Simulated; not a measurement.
# BeH3+ (singlet): one geometry, many settings at scale of all distances = 1.322

What do other methods and options give for BeH3+ (singlet) at this geometry, and how long do they take?

Computed with an electronic-structure code, Gaussian basis. Level: the settings change from run to run.

23 further runs of the same task are left out: 10 for a known fault of the program, 10 that didn't finish, 3 set aside as unsound or not needed. Runs told in other sessions of the task aren't counted.

### Step 1. The geometry

The geometry derives from a PBE0/def2-TZVP stationary point (not a proven minimum). All distances are scaled together.

4 atoms, charge 1, spin multiplicity 1.

Atoms are counted from 1 here; the program's logs count them from 0.

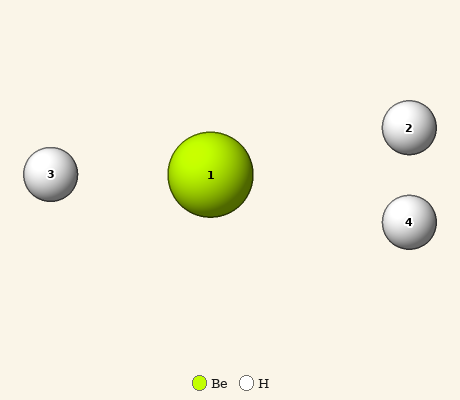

The geometry (beryllium green, hydrogen white); atoms are numbered from 1 in the order of the file.

### Step 2. BCCD(T) on UHF/def2-SVPD

The input, in.yaml:

```yaml
crystal:
  periodic: [false, false, false]
  atoms:
    - {symbol: Be, position_ang: [0.000000, 0.000000, 0.216619]}
    - {symbol: H, position_ang: [0.000000, 0.516061, -1.946337]}
    - {symbol: H, position_ang: [0.000000, 0.000000, 1.955840]}
    - {symbol: H, position_ang: [0.000000, -0.516061, -1.946337]}
basis:
  gaussian: {orbitals: def2-SVPD}
total_charge: 1
magnetization: {spin_polarized: true, initial_magnetization: 0}
correlation: {method: bccd_t, electrons: outside_noble_gas}
accuracy: high
```

Launch:

```bash
> dft run in.yaml --threads 1 --pin off --events-out ev --progress --plain --max-ram 2393MiB
```

The log of the run:

```text
Functional definition: HF
  name "HF"
  cite "Fock, Z. Phys. 61, 126 (1930) doi:10.1007/BF01340294"
  parent pbe
  exchange = exact_x
  correlation = 0
743 factors; integrals over basis functions are off by at most 2.9e-9 eV
mean field evaluation 1: about -432.9728 eV, gradient 4.5e0 eV
mean field evaluation 2: about -432.9709 eV, gradient 4.5e0 eV
mean field evaluation 4: about -433.3754 eV, gradient 2.6e-1 eV
mean field evaluation 8: about -433.3770 eV, gradient 8.1e-5 eV
mean field evaluation 16: about -433.1360 eV, gradient 1.5e0 eV
mean field -433.37703834 eV, -15.9263124053 hartree, gradient 8.7e-8 eV, S^2 0.000000; 2 other end points of the search recorded, 0 dependent functions left out
1 core orbitals not correlated: weight in the atoms' cores, before any rotation towards them, 1.000 or more for the frozen orbitals, at most 0.000 for the correlated occupied ones
reference -433.37703834 eV, -15.9263124053 hartree; 2, 2 occupied and 33, 33 virtual orbitals, 743 factors
second order -1.49350185 eV of doubles, -0.00000000 eV of singles
cycle   1  -1.86695434 eV  change   -3.7e-1 eV  update   5.9e-2
cycle   2  -2.08163421 eV  change   -2.1e-1 eV  update   2.7e-2
cycle   3  -2.09258075 eV  change   -1.1e-2 eV  update   6.9e-3
cycle   4  -2.09362215 eV  change   -1.0e-3 eV  update   2.6e-3
cycle   5  -2.09296774 eV  change    6.5e-4 eV  update   1.1e-3
cycle   6  -2.09259216 eV  change    3.8e-4 eV  update   3.1e-4
cycle   7  -2.09263035 eV  change   -3.8e-5 eV  update   9.8e-5
cycle   8  -2.09264203 eV  change   -1.2e-5 eV  update   2.4e-5
cycle   9  -2.09263055 eV  change    1.1e-5 eV  update   6.3e-6
cycle  10  -2.09262879 eV  change    1.8e-6 eV  update   1.9e-6
cycle  11  -2.09262877 eV  change    1.7e-8 eV  update   7.0e-7
cycle  12  -2.09262919 eV  change   -4.1e-7 eV  update   2.3e-7
cycle  13  -2.09262913 eV  change    5.9e-8 eV  update   9.7e-8
cycle  14  -2.09262898 eV  change    1.5e-7 eV  update   4.5e-8
cycle  15  -2.09262896 eV  change    1.4e-8 eV  update   2.1e-8
cycle  16  -2.09262868 eV  change    2.8e-7 eV  update   1.2e-7
cycle  17  -2.09262855 eV  change    1.3e-7 eV  update   4.8e-8
cycle  18  -2.09262853 eV  change    2.1e-8 eV  update   1.8e-8
cycle  19  -2.09262853 eV  change   -2.0e-9 eV  update   5.8e-9
cycle  20  -2.09262853 eV  change    1.3e-9 eV  update   1.8e-9
cycle  21  -2.09262853 eV  change   9.0e-10 eV  update  4.6e-10
cycle  22  -2.09262853 eV  change   7.3e-11 eV  update  1.5e-10
perturbative correction -0.00910696 eV, -0.0003346747 hartree
Total energy: -435.47877383 eV, -16.0035497601 hartree
```

Wall time 1.1 s (1 thread of Arm Neoverse V1, shared host).

From the report: ⟨S²⟩ of the determinant 0.000 (pure singlet: 0.00); correlation -2.1017 eV; largest double amplitude 0.10.

### Step 3. CCSD(T) on RHF/aug-cc-pVDZ

The input, in.yaml:

```yaml
crystal:
  periodic: [false, false, false]
  atoms:
    - {symbol: Be, position_ang: [0.000000, 0.000000, 0.216619]}
    - {symbol: H, position_ang: [0.000000, 0.516061, -1.946337]}
    - {symbol: H, position_ang: [0.000000, 0.000000, 1.955840]}
    - {symbol: H, position_ang: [0.000000, -0.516061, -1.946337]}
basis:
  gaussian: {orbitals: aug-cc-pVDZ, fitting: {mean_field: def2-universal-jkfit}}
total_charge: 1
magnetization: {spin_polarized: false}
correlation: {method: ccsd_t, electrons: outside_noble_gas}
scf: {lower_state_search: off}
output: {forces: true}
```

Same command.

The log of the run:

```text
Functional definition: HF
  name "HF"
  cite "Fock, Z. Phys. 61, 126 (1930) doi:10.1007/BF01340294"
  parent pbe
  exchange = exact_x
  correlation = 0
these checks for a lower state are left out or cut short: starts, cluster_reference, orbital_swaps, neighbouring_geometries, increment
105 factors; integrals over basis functions are off by at most 5.7e-1 eV
mean field evaluation 1: about -433.3383 eV, gradient 6.8e0 eV
mean field evaluation 2: about -433.7602 eV, gradient 2.3e0 eV
mean field evaluation 4: about -433.8211 eV, gradient 6.9e-2 eV
mean field -433.82117754 eV, -15.9426342199 hartree, gradient 3.8e-7 eV, S^2 0.000000; 0 other end points of the search recorded, 0 dependent functions left out
1 core orbitals not correlated: weight in the atoms' cores, before any rotation towards them, 1.000 or more for the frozen orbitals, at most 0.000 for the correlated occupied ones
reference -433.82117754 eV, -15.9426342199 hartree; 2, 2 occupied and 47, 47 virtual orbitals, 105 factors
second order -1.59575491 eV of doubles, -0.00000000 eV of singles
cycle   1  -1.98821628 eV  change   -3.9e-1 eV  update   5.9e-2
cycle   2  -2.21097219 eV  change   -2.2e-1 eV  update   2.6e-2
cycle   3  -2.22033439 eV  change   -9.4e-3 eV  update   7.0e-3
cycle   4  -2.22214284 eV  change   -1.8e-3 eV  update   2.7e-3
cycle   5  -2.22193551 eV  change    2.1e-4 eV  update   1.2e-3
cycle   6  -2.22164840 eV  change    2.9e-4 eV  update   3.4e-4
cycle   7  -2.22166416 eV  change   -1.6e-5 eV  update   1.1e-4
cycle   8  -2.22168942 eV  change   -2.5e-5 eV  update   3.0e-5
cycle   9  -2.22167494 eV  change    1.4e-5 eV  update   7.5e-6
cycle  10  -2.22167246 eV  change    2.5e-6 eV  update   2.2e-6
perturbative correction -0.01184833 eV, -0.0004354182 hartree
the calculation of the forces begins
mean field evaluation 8: about -433.8212 eV, gradient 3.8e-7 eV
Total energy: -436.05469833 eV, -16.0247145950 hartree
Atom 0 at     0.000000     0.000000     0.216619 Å, force     0.000000     0.000000     1.983804 eV/Å
Atom 1 at     0.000000     0.516061    -1.946337 Å, force    -0.000000    -3.649971     0.459270 eV/Å
Atom 2 at     0.000000     0.000000     1.955840 Å, force     0.000000    -0.000000    -2.902345 eV/Å
Atom 3 at     0.000000    -0.516061    -1.946337 Å, force     0.000000     3.649971     0.459270 eV/Å
Dipole moment:    -0.000000     0.000000    -0.421589 e Å
Checks for a lower state left out: starts, cluster_reference, orbital_swaps, neighbouring_geometries, increment
```

Wall time 0.39 s (1 thread of Arm Neoverse V1, shared host).

From the report: correlation -2.2335 eV; T1 0.016; largest double amplitude 0.10.

### Step 4. CCSDT(Q)/B on UHF/STO-3G

The input, in.yaml:

```yaml
crystal:
  periodic: [false, false, false]
  atoms:
    - {symbol: Be, position_ang: [0.000000, 0.000000, 0.216619]}
    - {symbol: H, position_ang: [0.000000, 0.516061, -1.946337]}
    - {symbol: H, position_ang: [0.000000, 0.000000, 1.955840]}
    - {symbol: H, position_ang: [0.000000, -0.516061, -1.946337]}
basis:
  gaussian: {orbitals: STO-3G}
total_charge: 1
magnetization: {spin_polarized: true, initial_magnetization: 0}
correlation: {method: ccsdt_q_b, electrons: outside_noble_gas}
scf: {omitted_lower_state_checks: [cluster_reference]}
```

The command is unchanged.

The log of the run:

```text
Functional definition: HF
  name "HF"
  cite "Fock, Z. Phys. 61, 126 (1930) doi:10.1007/BF01340294"
  parent pbe
  exchange = exact_x
  correlation = 0
these checks for a lower state are left out or cut short: cluster_reference
108 factors; integrals over basis functions are off by at most 1.9e-8 eV
mean field evaluation 1: about -427.2035 eV, gradient 4.7e0 eV
mean field evaluation 2: about -427.1683 eV, gradient 4.6e0 eV
mean field evaluation 4: about -427.7031 eV, gradient 2.5e-1 eV
mean field evaluation 8: about -427.7037 eV, gradient 3.0e-3 eV
mean field evaluation 16: about -426.4415 eV, gradient 6.0e0 eV
mean field -427.70372086 eV, -15.7178218337 hartree, gradient 7.1e-6 eV, S^2 0.000000; 2 other end points of the search recorded, 0 dependent functions left out
1 core orbitals not correlated: weight in the atoms' cores, before any rotation towards them, 1.000 or more for the frozen orbitals, at most 0.000 for the correlated occupied ones
reference -427.70372086 eV, -15.7178218337 hartree; 2, 2 occupied and 5, 5 virtual orbitals, 108 factors
second order -1.12353980 eV of doubles, -0.00000000 eV of singles
cycle   1  -1.52711495 eV  change   -4.0e-1 eV  update   6.4e-2
cycle   2  -1.78512916 eV  change   -2.6e-1 eV  update   2.9e-2
cycle   3  -1.79697297 eV  change   -1.2e-2 eV  update   7.8e-3
cycle   4  -1.80093344 eV  change   -4.0e-3 eV  update   2.7e-3
cycle   5  -1.80024235 eV  change    6.9e-4 eV  update   1.1e-3
cycle   6  -1.79954179 eV  change    7.0e-4 eV  update   1.8e-4
cycle   7  -1.79959836 eV  change   -5.7e-5 eV  update   5.0e-5
cycle   8  -1.79965602 eV  change   -5.8e-5 eV  update   1.3e-5
cycle   9  -1.79964171 eV  change    1.4e-5 eV  update   3.4e-6
cycle  10  -1.79963785 eV  change    3.9e-6 eV  update   1.2e-6
cycle  11  -1.79963716 eV  change    7.0e-7 eV  update   5.6e-7
cycle  12  -1.79963788 eV  change   -7.3e-7 eV  update   2.1e-7
cycle  13  -1.79963777 eV  change    1.1e-7 eV  update   4.9e-8
perturbative correction -0.00025806 eV, -0.0000094835 hartree
Total energy: -429.50361669 eV, -15.7839667854 hartree
Checks for a lower state left out: cluster_reference
```

It took 0.79 s on 1 thread of Arm Neoverse V1, shared host.

From the report: ⟨S²⟩ of the determinant 0.000 (pure singlet: 0.00); correlation -1.7999 eV; T1 0.016; largest double amplitude 0.14.

### Step 5. CASCI(2,2)/STO-3G

Changes to in.yaml since step 4:

```diff
@@ -10,4 +10,4 @@
 total_charge: 1
-magnetization: {spin_polarized: true, initial_magnetization: 0}
-correlation: {method: ccsdt_q_b, electrons: outside_noble_gas}
-scf: {omitted_lower_state_checks: [cluster_reference]}
+correlation: {active_space: {window: {electrons: 2, orbitals: 2}, fixed_orbitals: true, states: [{multiplicity: 1, weights: [0.5, 1]}, {multiplicity: 3, weights: [1]}]}}
+accuracy: high
+output: {forces: true}
```

Same command.

The log of the run:

```text
Functional definition: HF
  name "HF"
  cite "Fock, Z. Phys. 61, 126 (1930) doi:10.1007/BF01340294"
  parent pbe
  exchange = exact_x
  correlation = 0
108 factors; integrals over basis functions are off by at most 3.9e-9 eV
mean field evaluation 1: about -427.2035 eV, gradient 6.7e0 eV
mean field evaluation 2: about -427.1683 eV, gradient 6.6e0 eV
mean field evaluation 4: about -427.7031 eV, gradient 3.5e-1 eV
mean field evaluation 8: about -427.7037 eV, gradient 8.6e-5 eV
mean field -427.70372086 eV, -15.7178218337 hartree, gradient 8.9e-9 eV, S^2 0.000000; 0 other end points of the search recorded, 0 dependent functions left out
reference -427.70372086 eV, -15.7178218337 hartree; 3, 3 occupied and 5, 5 virtual orbitals, 108 factors
state -427.83459951 eV, -15.7226315354 hartree
state -422.05186009 eV, -15.5101197814 hartree
state -423.90308838 eV, -15.5781511663 hartree
the calculation of the forces begins
Total energy: -423.94889929 eV, -15.5798346861 hartree
Atom 0 at     0.000000     0.000000     0.216619 Å, force     0.000000    -0.000000     2.260487 eV/Å
Atom 1 at     0.000000     0.516061    -1.946337 Å, force    -0.000000    -6.806431    -0.524762 eV/Å
Atom 2 at     0.000000     0.000000     1.955840 Å, force    -0.000000     0.000000    -1.210963 eV/Å
Atom 3 at     0.000000    -0.516061    -1.946337 Å, force    -0.000000     6.806431    -0.524762 eV/Å
Dipole moment:    -0.000000     0.000000     0.590190 e Å
```

Wall time 0.09 s (1 thread of Arm Neoverse V1, shared host).

From the report: 4 determinants; active occupations (of the averaged states) 1.24, 0.76.

### Step 6. CCSD(T) on RHF/pcseg-2

The input, in.yaml:

```yaml
crystal:
  periodic: [false, false, false]
  atoms:
    - {symbol: Be, position_ang: [0.000000, 0.000000, 0.216619]}
    - {symbol: H, position_ang: [0.000000, 0.516061, -1.946337]}
    - {symbol: H, position_ang: [0.000000, 0.000000, 1.955840]}
    - {symbol: H, position_ang: [0.000000, -0.516061, -1.946337]}
basis:
  gaussian: {orbitals: pcseg-2}
total_charge: 1
magnetization: {spin_polarized: false}
correlation: {method: ccsd_t, electrons: all}
output: {forces: true}
```

Launched as before.

The log of the run:

```text
Functional definition: HF
  name "HF"
  cite "Fock, Z. Phys. 61, 126 (1930) doi:10.1007/BF01340294"
  parent pbe
  exchange = exact_x
  correlation = 0
368 factors; integrals over basis functions are off by at most 1.3e-3 eV
mean field evaluation 1: about -433.3467 eV, gradient 6.9e0 eV
mean field evaluation 2: about -433.3491 eV, gradient 6.9e0 eV
mean field evaluation 4: about -433.8234 eV, gradient 3.9e-1 eV
mean field evaluation 8: about -433.8242 eV, gradient 2.0e-4 eV
mean field evaluation 16: about -433.8136 eV, gradient 3.8e-1 eV
mean field -433.82422613 eV, -15.9427462538 hartree, gradient 2.2e-6 eV, S^2 0.000000; 0 other end points of the search recorded, 0 dependent functions left out
reference -433.82422613 eV, -15.9427462538 hartree; 3, 3 occupied and 54, 54 virtual orbitals, 368 factors
second order -1.74154906 eV of doubles, -0.00000000 eV of singles
cycle   1  -2.08529919 eV  change   -3.4e-1 eV  update   5.7e-2
cycle   2  -2.30631141 eV  change   -2.2e-1 eV  update   2.6e-2
cycle   3  -2.31278774 eV  change   -6.5e-3 eV  update   6.8e-3
cycle   4  -2.31558711 eV  change   -2.8e-3 eV  update   2.9e-3
cycle   5  -2.31557752 eV  change    9.6e-6 eV  update   1.2e-3
cycle   6  -2.31513650 eV  change    4.4e-4 eV  update   3.7e-4
cycle   7  -2.31516149 eV  change   -2.5e-5 eV  update   1.1e-4
cycle   8  -2.31520520 eV  change   -4.4e-5 eV  update   3.1e-5
cycle   9  -2.31519732 eV  change    7.9e-6 eV  update   8.1e-6
cycle  10  -2.31519395 eV  change    3.4e-6 eV  update   2.3e-6
perturbative correction -0.01254983 eV, -0.0004611977 hartree
the calculation of the forces begins
Total energy: -436.15196991 eV, -16.0282892597 hartree
Atom 0 at     0.000000     0.000000     0.216619 Å, force     0.000000    -0.000000     2.088485 eV/Å
Atom 1 at     0.000000     0.516061    -1.946337 Å, force     0.000000    -3.850503     0.489884 eV/Å
Atom 2 at     0.000000     0.000000     1.955840 Å, force    -0.000000    -0.000000    -3.068252 eV/Å
Atom 3 at     0.000000    -0.516061    -1.946337 Å, force    -0.000000     3.850503     0.489884 eV/Å
Dipole moment:     0.000000     0.000000    -0.407956 e Å
```

Run time: 1.2 s. Hardware: 1 thread of Arm Neoverse V1, shared host.

From the report: correlation -2.3277 eV; T1 0.013; largest double amplitude 0.10.

### Step 7. CCSDT/6-31G*

Changes to in.yaml since step 6:

```diff
@@ -8,6 +8,8 @@
 basis:
-  gaussian: {orbitals: pcseg-2}
+  gaussian: {orbitals: "6-31G*"}
 total_charge: 1
 magnetization: {spin_polarized: false}
-correlation: {method: ccsd_t, electrons: all}
+hamiltonian: {xc: {name: B3LYP}}
+correlation: {method: ccsdt, electrons: all}
+scf: {lower_state_search: off}
 output: {forces: true}
```

Launched as before.

The log of the run:

```text
Functional definition: B3LYP
  name "B3LYP"
  cite "Stephens, Devlin, Chabalowski & Frisch, J. Phys. Chem. 98, 11623 (1994) doi:10.1021/j100096a001"
  cite "Becke, Phys. Rev. A 38, 3098 (1988) doi:10.1103/PhysRevA.38.3098"
  cite "Lee, Yang & Parr, Phys. Rev. B 37, 785 (1988) doi:10.1103/PhysRevB.37.785"
  cite "Vosko, Wilk & Nusair, Can. J. Phys. 58, 1200 (1980) doi:10.1139/p80-159"
  parameter a0 = 0.2
  parameter ax = 0.72
  parameter ac = 0.81
  exchange = (1 - a0 - ax)*slater_x + ax*b88_x + a0*exact_x
  correlation = (1 - ac)*vwn_rpa_c + ac*lyp_c
these checks for a lower state are left out or cut short: starts, cluster_reference, orbital_swaps, neighbouring_geometries, increment
393 factors; integrals over basis functions are off by at most 1.9e-7 eV
mean field evaluation 1: about -437.2486 eV, gradient 1.0e1 eV
mean field evaluation 2: about -437.2436 eV, gradient 1.0e1 eV
mean field evaluation 4: about -437.8601 eV, gradient 8.8e-1 eV
mean field evaluation 8: about -437.8654 eV, gradient 6.4e-4 eV
mean field -437.86538872 eV, -16.0912562397 hartree, gradient 4.1e-6 eV, S^2 0.000000; 0 other end points of the search recorded, 0 dependent functions left out
reference -433.22864565 eV, -15.9208590746 hartree; 3, 3 occupied and 18, 18 virtual orbitals, 393 factors
second order -1.41593995 eV of doubles, -0.10655585 eV of singles
cycle   1  -1.84975699 eV  change   -3.3e-1 eV  update   5.9e-2
cycle   2  -2.06647704 eV  change   -2.2e-1 eV  update   2.7e-2
cycle   3  -2.07392722 eV  change   -7.5e-3 eV  update   6.7e-3
cycle   4  -2.07729273 eV  change   -3.4e-3 eV  update   3.5e-3
cycle   5  -2.07782555 eV  change   -5.3e-4 eV  update   1.2e-3
cycle   6  -2.07750116 eV  change    3.2e-4 eV  update   4.2e-4
cycle   7  -2.07748853 eV  change    1.3e-5 eV  update   1.3e-4
cycle   8  -2.07752671 eV  change   -3.8e-5 eV  update   2.9e-5
cycle   9  -2.07751986 eV  change    6.8e-6 eV  update   7.2e-6
cycle  10  -2.07751839 eV  change    1.5e-6 eV  update   2.7e-6
cycle  11  -2.07751822 eV  change    1.7e-7 eV  update   1.2e-6
cycle  12  -2.07751842 eV  change   -2.0e-7 eV  update   3.8e-7
the calculation of the forces begins
mean field evaluation 16: about -437.8702 eV, gradient 5.4e-2 eV
Total energy: -435.30616407 eV, -15.9972064685 hartree
Atom 0 at     0.000000     0.000000     0.216619 Å, force    -0.000000     0.000000     2.086369 eV/Å
Atom 1 at     0.000000     0.516061    -1.946337 Å, force     0.000000    -3.595107     0.402252 eV/Å
Atom 2 at     0.000000     0.000000     1.955840 Å, force     0.000000    -0.000000    -2.890872 eV/Å
Atom 3 at     0.000000    -0.516061    -1.946337 Å, force    -0.000000     3.595107     0.402252 eV/Å
Dipole moment:    -0.000000     0.000000    -0.323847 e Å
Checks for a lower state left out: starts, cluster_reference, orbital_swaps, neighbouring_geometries, increment
```

It took 1.1 s on 1 thread of Arm Neoverse V1, shared host.

From the report: correlation -2.0775 eV; T1 0.013; largest double amplitude 0.12. The orbitals are Kohn-Sham ones, so correlation energy and T1 don't compare with those on Hartree-Fock orbitals.

### Step 8. The runs in one table

```csv
level,correlated,functions,energy (eV),time
BCCD(T) on UHF/def2-SVPD,outside noble gas,36,-435.4788,1.1 s
CCSD(T) on RHF/aug-cc-pVDZ,outside noble gas,50,-436.0547,0.39 s
CCSDT(Q)/B on UHF/STO-3G,outside noble gas,8,-429.5036,0.79 s
"CASCI(2,2)/STO-3G (mean of several states)",,8,-423.9489,0.09 s
CCSD(T) on RHF/pcseg-2,all,57,-436.1520,1.2 s
CCSDT/6-31G* (on B3LYP orbitals),all,21,-435.3062,1.1 s
```

### Step 9. Results

```
quantity                                               value
    runs                                                   6
quickest  CASCI(2,2)/STO-3G (mean of several states), 0.09 s
 slowest                       CCSD(T) on RHF/pcseg-2, 1.2 s
```

**Reading.** Total energies in different bases, with other cores or another treatment of relativity can't be set against each other. CCSD(T) on RHF/pcseg-2 took 13 times as long as CASCI(2,2)/STO-3G (mean of several states); the jobs differ in more than the method.
